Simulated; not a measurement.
# C3H9FSi: single points with varied inputs, part 2 of 2

Gaussian basis; the settings change from run to run.

### Step 6. B3LYP5/def2-mTZVPP

This run has high accuracy.

Contents of in.yaml:

```yaml
crystal:
  periodic: [false, false, false]
  atoms:
    - {symbol: C, position_ang: [-1.161845, 1.553210, 0.547682]}
    - {symbol: Si, position_ang: [0.335757, 0.516004, 0.956126]}
    - {symbol: C, position_ang: [0.327914, -1.168839, 0.103135]}
    - {symbol: C, position_ang: [0.611845, -1.128829, -1.378379]}
    - {symbol: F, position_ang: [-0.286571, -0.285294, -2.022584]}
    - {symbol: H, position_ang: [-1.130231, 2.507157, 1.079090]}
    - {symbol: H, position_ang: [-2.080391, 1.036106, 0.836135]}
    - {symbol: H, position_ang: [-1.207181, 1.751453, -0.524488]}
    - {symbol: H, position_ang: [0.397512, 0.274785, 2.426429]}
    - {symbol: H, position_ang: [1.586069, 1.227863, 0.561263]}
    - {symbol: H, position_ang: [1.096142, -1.787840, 0.580893]}
    - {symbol: H, position_ang: [-0.630246, -1.666292, 0.288234]}
    - {symbol: H, position_ang: [1.616940, -0.744917, -1.580038]}
    - {symbol: H, position_ang: [0.511390, -2.113868, -1.844498]}
basis:
  gaussian: {orbitals: def2-mTZVPP}
hamiltonian: {xc: {name: B3LYP5}}
accuracy: high
```

Started as:

```
dft run in.yaml --threads 4 --pin off --events-out ev --progress --plain --max-ram 10444MiB
```

The log of the run (excerpt; [...] marks lines left out):

```text
Functional definition: B3LYP5
  name "B3LYP5"
  cite "Stephens, Devlin, Chabalowski & Frisch, J. Phys. Chem. 98, 11623 (1994) doi:10.1021/j100096a001"
  cite "Becke, Phys. Rev. A 38, 3098 (1988) doi:10.1103/PhysRevA.38.3098"
  cite "Lee, Yang & Parr, Phys. Rev. B 37, 785 (1988) doi:10.1103/PhysRevB.37.785"
  cite "Vosko, Wilk & Nusair, Can. J. Phys. 58, 1200 (1980) doi:10.1139/p80-159"
[...]
3445 factors; integrals over basis functions are off by at most 1.2e-8 eV
[...]
mean field -13850.79392745 eV, -509.0072884285 hartree, gradient 4.1e-8 eV, S^2 0.000000; 0 other end points of the search recorded, 0 dependent functions left out
reference -13850.79397429 eV, -509.0072901496 hartree; 25, 25 occupied and 128, 128 virtual orbitals, 3445 factors
Total energy: -13850.79397429 eV, -509.0072901496 hartree
```

It took 6 s on 4 threads of Arm Neoverse V2, shared host; peak memory 0.79 GiB.

### Step 7. PBE-QIDH/aug-cc-pVTZ

in.yaml, as its differences from that of step 6:

```diff
@@ -18,4 +18,3 @@
 basis:
-  gaussian: {orbitals: def2-mTZVPP}
-hamiltonian: {xc: {name: B3LYP5}}
-accuracy: high
+  gaussian: {orbitals: aug-cc-pVTZ}
+hamiltonian: {xc: {name: PBE-QIDH}}
```

The command is unchanged.

The log of the run (excerpt; [...] marks lines left out):

```text
Functional definition: PBE-QIDH
  name "PBE-QIDH"
  cite "Brémond, Sancho-García, Pérez-Jiménez & Adamo, J. Chem. Phys. 141, 031101 (2014) doi:10.1063/1.4890314"
  cite "Perdew, Burke & Ernzerhof, Phys. Rev. Lett. 77, 3865 (1996) doi:10.1103/PhysRevLett.77.3865"
[...]
2486 factors; integrals over basis functions are off by at most 1.2e-3 eV
[...]
mean field -13833.11162350 eV, -508.3574757439 hartree, gradient 4.5e-6 eV, S^2 0.000000; 0 other end points of the search recorded, 0 dependent functions left out
9 core orbitals not correlated: weight in the atoms' cores, before any rotation towards them, 1.000 or more for the frozen orbitals, at most 0.000 for the correlated occupied ones
reference -13833.11164355 eV, -508.3574764806 hartree; 16, 16 occupied and 416, 416 virtual orbitals, 2486 factors
second order -28.17961424 eV of doubles, -0.00000000 eV of singles
Total energy: -13842.50484830 eV, -508.7026703881 hartree
```

It took 21 s on 4 threads of Arm Neoverse V2, shared host; peak memory 2.8 GiB.

### Step 8. BHLYP/6-31G*

Options: density fitting with def2-universal-jkfit.

in.yaml, as its differences from that of step 7:

```diff
@@ -18,3 +18,4 @@
 basis:
-  gaussian: {orbitals: aug-cc-pVTZ}
-hamiltonian: {xc: {name: PBE-QIDH}}
+  gaussian: {orbitals: "6-31G*", fitting: {mean_field: def2-universal-jkfit}}
+hamiltonian: {xc: {name: BHLYP}}
+output: {forces: true}
```

Same command.

The log of the run (excerpt; [...] marks lines left out):

```text
Functional definition: BHLYP
  name "BHLYP"
  cite "Becke, J. Chem. Phys. 98, 1372 (1993) doi:10.1063/1.464304"
  cite "Becke, Phys. Rev. A 38, 3098 (1988) doi:10.1103/PhysRevA.38.3098"
  cite "Lee, Yang & Parr, Phys. Rev. B 37, 785 (1988) doi:10.1103/PhysRevB.37.785"
[...]
592 factors; integrals over basis functions are off by at most 7.3e-2 eV
[...]
mean field -13848.87064629 eV, -508.9366091496 hartree, gradient 3.1e-5 eV, S^2 0.000000; 0 other end points of the search recorded, 0 dependent functions left out
[...]
reference -13848.87079400 eV, -508.9366145779 hartree; 25, 25 occupied and 72, 72 virtual orbitals, 592 factors
Total energy: -13848.87079400 eV, -508.9366145779 hartree
Atom 0 at    -1.161845     1.553210     0.547682 Å, force    -0.176763     0.145749    -0.056722 eV/Å
Atom 1 at     0.335757     0.516004     0.956126 Å, force     0.221082     0.058740     0.154542 eV/Å
[...]
Atom 4 at    -0.286571    -0.285294    -2.022584 Å, force     0.152281    -0.114382     0.192674 eV/Å
Atom 5 at    -1.130231     2.507157     1.079090 Å, force    -0.039002    -0.140124    -0.101532 eV/Å
Atom 6 at    -2.080391     1.036106     0.836135 Å, force     0.125806     0.110098    -0.058308 eV/Å
Atom 7 at    -1.207181     1.751453    -0.524488 Å, force    -0.023773    -0.032726     0.182854 eV/Å
Atom 8 at     0.397512     0.274785     2.426429 Å, force     0.004639     0.031443    -0.173060 eV/Å
Atom 9 at     1.586069     1.227863     0.561263 Å, force    -0.153658    -0.086303     0.048715 eV/Å
Atom 10 at     1.096142    -1.787840     0.580893 Å, force    -0.150397     0.074603    -0.090631 eV/Å
Atom 11 at    -0.630246    -1.666292     0.288234 Å, force     0.173434     0.086492    -0.057307 eV/Å
Atom 12 at     1.616940    -0.744917    -1.580038 Å, force    -0.235605    -0.121404     0.060066 eV/Å
Atom 13 at     0.511390    -2.113868    -1.844498 Å, force     0.041809     0.220896     0.110998 eV/Å
Dipole moment:     0.090970    -0.243439     0.105976 e Å
```

Wall time 0.9 s (4 threads of Arm Neoverse V2, shared host).

Largest force 0.376 eV/Å, dipole 1.35 D.

### Step 9. CCSDT/STO-3G

This run has density fitting with def2-universal-jkfit, a grid of angular degree 23, high accuracy, the search for lower states set to off.

in.yaml, as its differences from that of step 8:

```diff
@@ -18,4 +18,6 @@
 basis:
-  gaussian: {orbitals: "6-31G*", fitting: {mean_field: def2-universal-jkfit}}
-hamiltonian: {xc: {name: BHLYP}}
-output: {forces: true}
+  gaussian: {orbitals: STO-3G, fitting: {mean_field: def2-universal-jkfit}, final_grid: {core_spheres: 8, valence_spheres: 7, degree: 23}}
+hamiltonian: {xc: {name: HF}}
+correlation: {method: ccsdt}
+accuracy: high
+scf: {lower_state_search: off}
```

Same command.

The log of the run (excerpt; [...] marks lines left out):

```text
Functional definition: HF
  name "HF"
  cite "Fock, Z. Phys. 61, 126 (1930) doi:10.1007/BF01340294"
  parent pbe
[...]
592 factors; integrals over basis functions are off by at most 7.5e-3 eV
[...]
mean field -13636.31516960 eV, -501.1253394565 hartree, gradient 2.0e-8 eV, S^2 0.000000; 0 other end points of the search recorded, 0 dependent functions left out
9 core orbitals not correlated: weight in the atoms' cores, before any rotation towards them, 1.000 or more for the frozen orbitals, at most 0.000 for the correlated occupied ones
reference -13636.31516960 eV, -501.1253394565 hartree; 16, 16 occupied and 13, 13 virtual orbitals, 592 factors
second order -5.70913634 eV of doubles, -0.00000000 eV of singles
cycle   1  -6.99448504 eV  change    -1.3e0 eV  update   8.7e-2
[...]
cycle  20  -7.73626652 eV  change   -2.1e-9 eV  update   2.1e-9
Total energy: -13644.05143612 eV, -501.4096420073 hartree
Checks for a lower state left out: stability, starts, cluster_reference, orbital_swaps, neighbouring_geometries, increment
```

Run time: 3.4 s. Hardware: 4 threads of Arm Neoverse V2, shared host.

T1 0.005.

### Step 10. wB97M-V/aug-cc-pVDZ

Set apart from the defaults: the search for lower states set to off.

in.yaml, as its differences from that of step 9:

```diff
@@ -18,6 +18,5 @@
 basis:
-  gaussian: {orbitals: STO-3G, fitting: {mean_field: def2-universal-jkfit}, final_grid: {core_spheres: 8, valence_spheres: 7, degree: 23}}
-hamiltonian: {xc: {name: HF}}
-correlation: {method: ccsdt}
-accuracy: high
+  gaussian: {orbitals: aug-cc-pVDZ}
+hamiltonian: {xc: {name: wB97M-V}}
 scf: {lower_state_search: off}
+output: {forces: true}
```

Launched as before.

The log of the run (excerpt; [...] marks lines left out):

```text
Functional definition: wB97M-V
  name "wB97M-V"
  cite "Mardirossian & Head-Gordon, J. Chem. Phys. 144, 214110 (2016) doi:10.1063/1.4952647"
  cite "Becke, J. Chem. Phys. 107, 8554 (1997) doi:10.1063/1.475007"
  cite "Vydrov & Van Voorhis, J. Chem. Phys. 133, 244103 (2010) doi:10.1063/1.3521275"
  # Of w^i u^j: cxij and so on, Table III.
[...]
  gx(w, u) = 1 - cx + cx01*u + cx10*w
  gss(w, u) = css00 + css04*u^4 + css10*w + css20*w^2 + css43*w^4*u^3
  gos(w, u) = cos00 + cos10*w + (cos20 + cos21*u)*w^2 + (cos60 + cos61*u)*w^6
[...]
      + integral(e_c_pw_mod_opposite_spin*gos(b97_w_opposite, b97_u_opposite)) + vv10(b, c)
[...]
1956 factors; integrals over basis functions are off by at most 1.2e-3 eV
853 factors; integrals over basis functions are off by at most 2.9e-6 eV
[...]
Atom 6 at    -2.080391     1.036106     0.836135 Å, force    -0.163791    -0.081144     0.042285 eV/Å
Atom 7 at    -1.207181     1.751453    -0.524488 Å, force    -0.022293     0.043921    -0.182867 eV/Å
Atom 8 at     0.397512     0.274785     2.426429 Å, force     0.001957    -0.017941     0.078195 eV/Å
Atom 9 at     1.586069     1.227863     0.561263 Å, force     0.071883     0.038800    -0.035714 eV/Å
Atom 10 at     1.096142    -1.787840     0.580893 Å, force     0.125932    -0.107321     0.048686 eV/Å
Atom 11 at    -0.630246    -1.666292     0.288234 Å, force    -0.149900    -0.094857     0.014992 eV/Å
Atom 12 at     1.616940    -0.744917    -1.580038 Å, force     0.137949     0.072323    -0.048767 eV/Å
Atom 13 at     0.511390    -2.113868    -1.844498 Å, force    -0.024541    -0.127323    -0.081785 eV/Å
Dipole moment:     0.091719    -0.236571     0.117343 e Å
Checks for a lower state left out: stability, starts, cluster_reference, orbital_swaps, neighbouring_geometries, increment
```

Run time: 8.5 s. Hardware: 4 threads of Arm Neoverse V2, shared host; peak memory 0.83 GiB.

Largest force 0.634 eV/Å, dipole 1.34 D.

### Step 11. All runs side by side

```csv
level,charge,multiplicity,geometry,functions,energy (eV),time
B2PLYP/cc-pVDZ,0,1,relaxed,119,-13843.122,4.4 s
B3LYP5/cc-pVTZ,0,1,relaxed,280,-13851.011,4.6 s
wB97X-V/cc-pVTZ,-1,2,relaxed,280,-13849.279,49 s
PBE0-DH/6-31G,0,1,"shaken, point charge",67,-13816.320,0.6 s
B3LYP5/def2-mTZVPP,0,1,relaxed,153,-13850.794,6 s
PBE-QIDH/aug-cc-pVTZ,0,1,relaxed,441,-13842.505,21 s
BHLYP/6-31G*,0,1,relaxed,97,-13848.871,0.9 s
CCSDT/STO-3G,0,1,relaxed,38,-13644.051,3.4 s
wB97M-V/aug-cc-pVDZ,0,1,relaxed,200,-13849.776,8.5 s
```

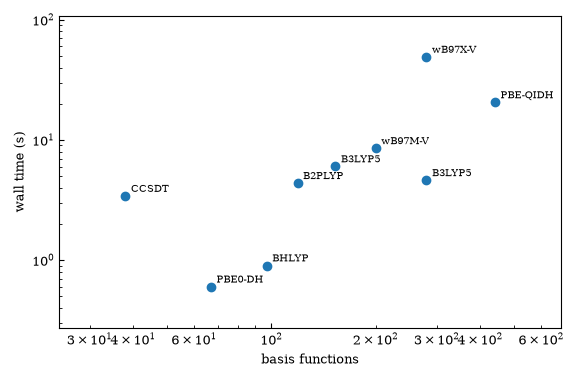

Wall time against the number of basis functions (shared host).

### Step 12. Summary of results

What follows sums up all 2 parts.

```
                                         quantity                  value
                                             runs                      9
                                         quickest   PBE0-DH/6-31G, 0.6 s
                                          slowest  wB97X-V/cc-pVTZ, 49 s
spread of total energies, same state and geometry               207.0 eV
                  dipole, same state and geometry         1.24 to 1.35 D
```

**Reading.** Run time spans a factor of 82, from PBE0-DH/6-31G to wB97X-V/cc-pVTZ. The jobs differ in tasks and options as well as level. The totals spread over 207 eV; they can't be compared across methods or bases. At the PBE0-D4/def2-TZVP geometry and in the same state, the sound runs without point charges leave forces up to 0.63 eV/Å (wB97M-V/aug-cc-pVDZ). At that geometry and state the dipole changes by 9 % between the lowest and highest value.
